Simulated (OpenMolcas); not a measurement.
# Ni⁴⁺ among point charges: CASSCF and CASPT2 levels and susceptibility

How does a field of 6 point charges split the states of Ni⁴⁺, and what χT follows?

The numbers are computed with OpenMolcas 26.06 (state-averaged CASSCF and CASPT2, spin-orbit coupling by RASSI with atomic mean-field integrals), except any that are marked as measured or tabulated.

### Step 1. Starting point

| Item | Value |
| --- | --- |
| Species | Ni⁴⁺ (nickel, Z = 28, 24 electrons) |
| Basis | ANO-RCC-VDZP [5s4p2d1f], 34 functions |
| Scalar Hamiltonian | DKH2, point nucleus |
| Inactive shells | 1s 2s 2p 3s 3p |
| Active space | 6 electrons in 5 orbitals (3d) |
| Some configurations of this space | 3d6 |
| Orbitals | optimised for each spin and parity, averaged over all roots |

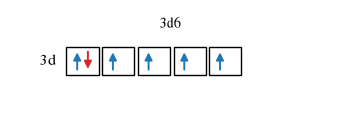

Occupation of the outer shells (arrows by Hund's rule).

The ion sits among 6 point charges of -1 e arranged as an octahedron (Oh), 1.85 Å from the ion.

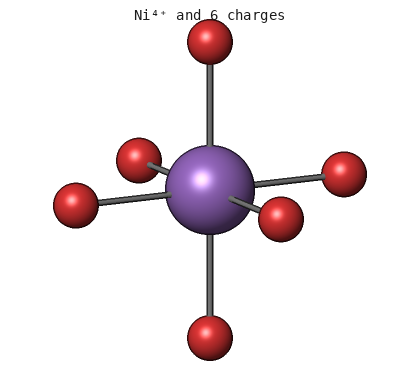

The ion and the point charges (red).

Each step is its own input file, run in one work folder so that later steps find the files of earlier ones. Labels, J, g values, rates, χT and fits are worked out afterwards by a script from the matrices that RASSI stores. The input lists half of the charges; inversion (Group=XYZ) makes the rest.

### Step 2. Basis and integrals

a.inp

```
&GATEWAY
Coord
1

Ni 0.0 0.0 0.0
Basis=ANO-RCC-VDZP
Group=XYZ
NoMove
AngMom=0.0 0.0 0.0
AMFI
XField
3 Angstrom 0
1.850000 0.000000 0.000000 -1.000000
0.000000 1.850000 0.000000 -1.000000
0.000000 0.000000 1.850000 -1.000000
&SEWARD
```

Launch:

```console
> OMP_NUM_THREADS=1 MOLCAS_MEM=1689 MOLCAS_PROJECT=a pymolcas a.inp > a.log
```

What it wrote:

```text
Basis set label: NI.ANO-RCC...5S4P2D1F.

      Electronic valence basis set:
      ------------------
      Associated Effective Charge  28.000000 au
      Associated Actual Charge     28.000000 au
      Nuclear Model: Point charge

      Shell  nPrim  nBasis  Cartesian Spherical Contaminant
         s      21       5        X
         p      15       4        X
         d      10       2                 X
         f       6       1                 X
                  Relativistic Douglas-Kroll-Hess integrals:
                    - DKH order of Hamiltonian: 2
                    - DKH order of Properties : 0
                  Atomic mean-field integrals
```

### Step 3. Reference wave functions, quintets of even parity, 5 roots

a.inp

```
&RASSCF
FileOrb=start.orb
Symmetry=1
Spin=5
nActEl=6 0 0
Inactive=3 6
Ras2=5 0
CIRoot=5 5 1
SDav=5
CIMx=300
Iter=120 100
PrWF=0.3
OrbListing=Nothing
MaxOrb=0
>>> COPY $Project.JobIph JOB001
```

start.orb holds the contracted functions of the basis, ordered by shell, or the orbitals of the step before.

What it wrote, cut to the lines that bear on the results:

```text
[...]
      Number of active orbitals                  5
[...]
      Spin quantum number                      2.0
[...]
      Active orbitals                            5   0
[...]
      Number of CSFs                             5
      Number of root(s) required                 5
[...]
      Convergence after  8 iterations
[...]
      Natural orbitals and occupation numbers for root  1
      sym 1:   1.000000   1.000000   1.000000   2.000000   1.000000
      Natural orbitals and occupation numbers for root  2
      sym 1:   1.000000   2.000000   1.000000   1.000000   1.000000
      Natural orbitals and occupation numbers for root  3
      sym 1:   2.000000   1.000000   1.000000   1.000000   1.000000
::    RASSCF root number  1 Total energy:  -1521.87040517
::    RASSCF root number  2 Total energy:  -1521.87040517
::    RASSCF root number  3 Total energy:  -1521.87040517
::    RASSCF root number  4 Total energy:  -1521.86271439
::    RASSCF root number  5 Total energy:  -1521.86271439
```

### Step 4. Reference wave functions, triplets of even parity, 45 roots

a.inp

```
&RASSCF
FileOrb=start.orb
Symmetry=1
Spin=3
nActEl=6 0 0
Inactive=3 6
Ras2=5 0
CIRoot=45 45 1
SDav=45
CIMx=300
Iter=120 100
PrWF=0.3
OrbListing=Nothing
MaxOrb=0
>>> COPY $Project.JobIph JOB002
```

What it wrote, cut to the lines that bear on the results:

```text
[...]
      Number of active orbitals                  5
[...]
      Spin quantum number                      1.0
[...]
      Active orbitals                            5   0
[...]
      Number of CSFs                            45
      Number of root(s) required                45
[...]
      Convergence after  7 iterations
[...]
      Natural orbitals and occupation numbers for root  1
      sym 1:   1.490946   0.677110   0.922005   1.367735   1.542203
      Natural orbitals and occupation numbers for root  2
      sym 1:   1.414100   1.538102   0.762611   1.451487   0.833700
      Natural orbitals and occupation numbers for root  3
      sym 1:   1.481180   0.895630   0.702245   1.538380   1.382565
::    RASSCF root number  1 Total energy:  -1521.73964692
::    RASSCF root number  2 Total energy:  -1521.73964692
::    RASSCF root number  3 Total energy:  -1521.73964692
[...]
::    RASSCF root number 27 Total energy:  -1521.69734538
::    RASSCF root number 28 Total energy:  -1521.69734538
::    RASSCF root number 29 Total energy:  -1521.69734538
::    RASSCF root number 30 Total energy:  -1521.69645159
```

### Step 5. Reference wave functions, singlets of even parity, 50 roots

a.inp

```
&RASSCF
FileOrb=start.orb
Symmetry=1
Spin=1
nActEl=6 0 0
Inactive=3 6
Ras2=5 0
CIRoot=50 50 1
SDav=50
CIMx=300
Iter=120 100
PrWF=0.3
OrbListing=Nothing
MaxOrb=0
>>> COPY $Project.JobIph JOB003
```

What it wrote, cut to the lines that bear on the results:

```text
[...]
      Number of active orbitals                  5
[...]
      Spin quantum number                      0.0
[...]
      Active orbitals                            5   0
[...]
      Number of CSFs                            50
      Number of root(s) required                50
[...]
      Convergence after  7 iterations
[...]
      Natural orbitals and occupation numbers for root  1
      sym 1:   1.773504   0.339744   0.339744   1.773504   1.773504
      Natural orbitals and occupation numbers for root  2
      sym 1:   1.846568   0.432915   0.899944   1.696597   1.123977
      Natural orbitals and occupation numbers for root  3
      sym 1:   1.845709   0.822836   0.509099   1.192947   1.629408
::    RASSCF root number  1 Total energy:  -1521.67799560
::    RASSCF root number  2 Total energy:  -1521.67496939
::    RASSCF root number  3 Total energy:  -1521.67496939
[...]
::    RASSCF root number 27 Total energy:  -1521.60241960
::    RASSCF root number 28 Total energy:  -1521.60241960
::    RASSCF root number 29 Total energy:  -1521.56682811
::    RASSCF root number 30 Total energy:  -1521.56559830
```

### Step 6. RASSI: spin-orbit coupling between the states

a.inp

```
&RASSI
NrOfJobIphs=3 5 45 50
1 2 3 4 5
1 2 3 4 5 6 7 8 9 10 11 12 13 14 15 16 17 18 19 20 21 22 23 24 25 26 27
28 29 30 31 32 33 34 35 36 37 38 39 40 41 42 43 44 45
1 2 3 4 5 6 7 8 9 10 11 12 13 14 15 16 17 18 19 20 21 22 23 24 25 26 27
28 29 30 31 32 33 34 35 36 37 38 39 40 41 42 43 44 45 46 47 48 49 50
IphNames
JOB001
JOB002
JOB003
EJob
SpinOrbit
DIPRint=1.0
SOCoupling=1000.0
Subsets=2
Property=9
'ANGMOM' 1 'ANGMOM' 2 'ANGMOM' 3 'MLTPL  1' 1 'MLTPL  1' 2 'MLTPL  1' 3
'AMFI' 1 'AMFI' 2 'AMFI' 3
SOProperty=3
'ANGMOM' 1 'ANGMOM' 2 'ANGMOM' 3
```

What it wrote, cut to the lines that bear on the results:

```text
SPIN-FREE ENERGIES:
  (Shifted by EMIN (a.u.) =      -1521.8704051659)
 SF State       Relative EMIN(au)   Rel lowest level(eV)    D:o, cm**(-1)      L_eff
     1             0.0000000000        0.0000000000              0.0000         2.0
     2             0.0000000000        0.0000000000              0.0000         2.0
     3             0.0000000000        0.0000000000              0.0000         2.0
     4             0.0076907785        0.2092767439           1687.9308         2.0
     5             0.0076907785        0.2092767439           1687.9308         2.0
     6             0.1307582450        3.5581131089          28698.1176         4.9
     7             0.1307582450        3.5581131089          28698.1176         4.9
     8             0.1307582450        3.5581131089          28698.1176         4.9
     9             0.1329033670        3.6164848515          29168.9175         5.0
    10             0.1329033670        3.6164848515          29168.9175         5.0
[...]
Eigenvalues of complex Hamiltonian:
   -----------------------------------
  (Shifted by EMIN (a.u.) =      -1521.8704051659)
 SO State       Relative EMIN(au)   Rel lowest level(eV)    D:o, cm**(-1)     J-value
     1            -0.0036716840        0.0000000000              0.0000         3.0
     2            -0.0036716840        0.0000000000              0.0000         3.3
     3            -0.0036716840        0.0000000000              0.0000         3.0
     4            -0.0025728773        0.0299000548            241.1602         2.7
     5            -0.0025728773        0.0299000548            241.1602         3.3
     6            -0.0022651928        0.0382725764            308.6891         1.8
     7            -0.0022651928        0.0382725764            308.6891         3.4
     8            -0.0022651928        0.0382725764            308.6891         3.4
     9            -0.0012397893        0.0661752271            533.7392         2.9
    10             0.0005467125        0.1147884165            925.8310         2.1
    11             0.0005467125        0.1147884165            925.8310         2.1
[...]
```

Time for these steps: 20 s (1 thread of Arm Neoverse V2, shared host).

Spin-free states, with their symmetry labels:

| state | degeneracy | E (cm-1) | free-ion L (%) |
| --- | --- | --- | --- |
| 5T2 | 3 | 0 | D (100) |
| 5E | 2 | 1688 | D (100) |
| 3T1 | 3 | 28698 | H (95) |
| 3T2 | 3 | 29169 | H (98) |
| 3T1 | 3 | 30135 | H (91) |
| 3E | 2 | 30258 | H (99) |
| 3T1 | 3 | 32715 | P (76) |
| 3T2 | 3 | 34105 | F (94) |
| 3T1 | 3 | 34399 | F (73) |
| 3A2 | 1 | 34541 | F (100) |
| 3T2 | 3 | 36578 | G (96) |
| 3E | 2 | 37441 | G (99) |
| 3T1 | 3 | 37982 | G (94) |
| 3A1 | 1 | 38178 | G (100) |
| 1A1 | 1 | 42229 | I (78) |
| 1T1 | 3 | 42893 | I (88) |
| 1T2 | 3 | 43541 | I (99) |
| 1A2 | 1 | 44744 | I (100) |
| 1E | 2 | 44852 | I (83) |
| 1T2 | 3 | 44963 | I (97) |
| 1A1 | 1 | 45855 | G (76) |
| 1T1 | 3 | 46289 | G (88) |
| 1E | 2 | 46656 | G (83) |
| 3T2 | 3 | 47677 | D (100) |

With spin-orbit coupling:

```json
{"E (cm-1)": "0.0", "Degeneracy": "3", "Label": "T2", "2S+1": "5"}
{"E (cm-1)": "241.2", "Degeneracy": "2", "Label": "E", "2S+1": "5"}
{"E (cm-1)": "308.7", "Degeneracy": "3", "Label": "T1", "2S+1": "5"}
{"E (cm-1)": "533.7", "Degeneracy": "1", "Label": "A1", "2S+1": "5"}
{"E (cm-1)": "925.8", "Degeneracy": "3", "Label": "T1", "2S+1": "5"}
{"E (cm-1)": "1105", "Degeneracy": "3", "Label": "T2", "2S+1": "5"}
{"E (cm-1)": "2446", "Degeneracy": "1", "Label": "A2", "2S+1": "5"}
{"E (cm-1)": "2580", "Degeneracy": "3", "Label": "T2", "2S+1": "5"}
{"E (cm-1)": "2683", "Degeneracy": "2", "Label": "E", "2S+1": "5"}
{"E (cm-1)": "2849", "Degeneracy": "3", "Label": "T1", "2S+1": "5"}
{"E (cm-1)": "2985", "Degeneracy": "1", "Label": "A1", "2S+1": "5"}
{"E (cm-1)": "29040", "Degeneracy": "2", "Label": "E", "2S+1": "3"}
{"E (cm-1)": "29092", "Degeneracy": "3", "Label": "T2", "2S+1": "3"}
{"E (cm-1)": "29487", "Degeneracy": "1", "Label": "A2", "2S+1": "3"}
{"E (cm-1)": "29544", "Degeneracy": "3", "Label": "T1", "2S+1": "3"}
{"E (cm-1)": "29598", "Degeneracy": "1", "Label": "A1", "2S+1": "3"}
{"E (cm-1)": "29706", "Degeneracy": "3", "Label": "T2", "2S+1": "3"}
{"E (cm-1)": "29985", "Degeneracy": "3", "Label": "T1", "2S+1": "3"}
{"E (cm-1)": "30110", "Degeneracy": "2", "Label": "E", "2S+1": "3"}
{"E (cm-1)": "30547", "Degeneracy": "1", "Label": "A1", "2S+1": "3"}
{"E (cm-1)": "30561", "Degeneracy": "3", "Label": "T1", "2S+1": "3"}
{"E (cm-1)": "30567", "Degeneracy": "3", "Label": "T2", "2S+1": "3"}
{"E (cm-1)": "30840", "Degeneracy": "2", "Label": "E", "2S+1": "3"}
{"E (cm-1)": "30960", "Degeneracy": "3", "Label": "T1", "2S+1": "3"}
```

The table of states holds 24 of 43 computed; the rest, higher up, is left out.

Powder χT (cm³ K/mol): 3.55 at 2 K, 3.58 at 5 K, 3.63 at 10 K, 3.72 at 20 K, 4.01 at 50 K, 4.43 at 100 K, 4.70 at 150 K, 4.86 at 200 K, 4.94 at 250 K, 4.99 at 300 K.

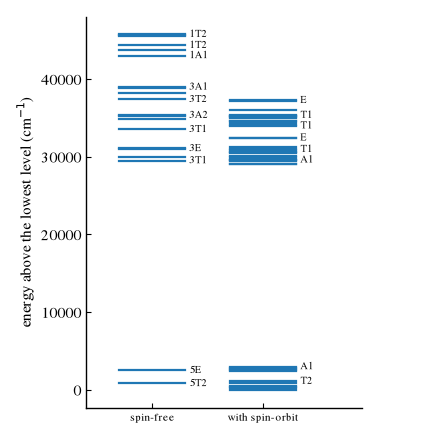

The states in the field without (left) and with (right) spin-orbit coupling.

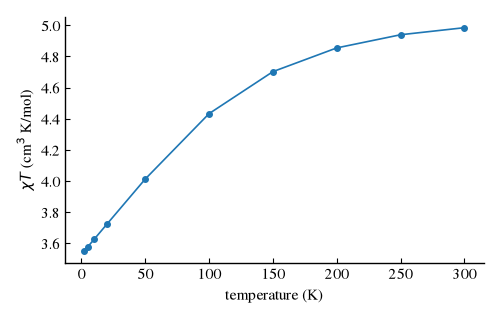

χT against temperature.

Orbitals of the lowest block (energies include the constant potential of the surroundings):

| shell | space | energy (hartree) | mean occupation | ⟨r²⟩ (bohr²) |
| --- | --- | --- | --- | --- |
| 1s | inactive | -309.3253 | 2.000 | 0.00389 |
| 2s | inactive | -39.2325 | 2.000 | 0.0700 |
| 2p | inactive | -33.6912 | 6.000 | 0.0566 |
| 3s | inactive | -5.5537 | 2.000 | 0.627 |
| 3p | inactive | -3.8300 | 6.000 | 0.681 |
| 3d | RAS2 |  | 6.000 | 0.889 |

(Continued in part 2 of 2.)
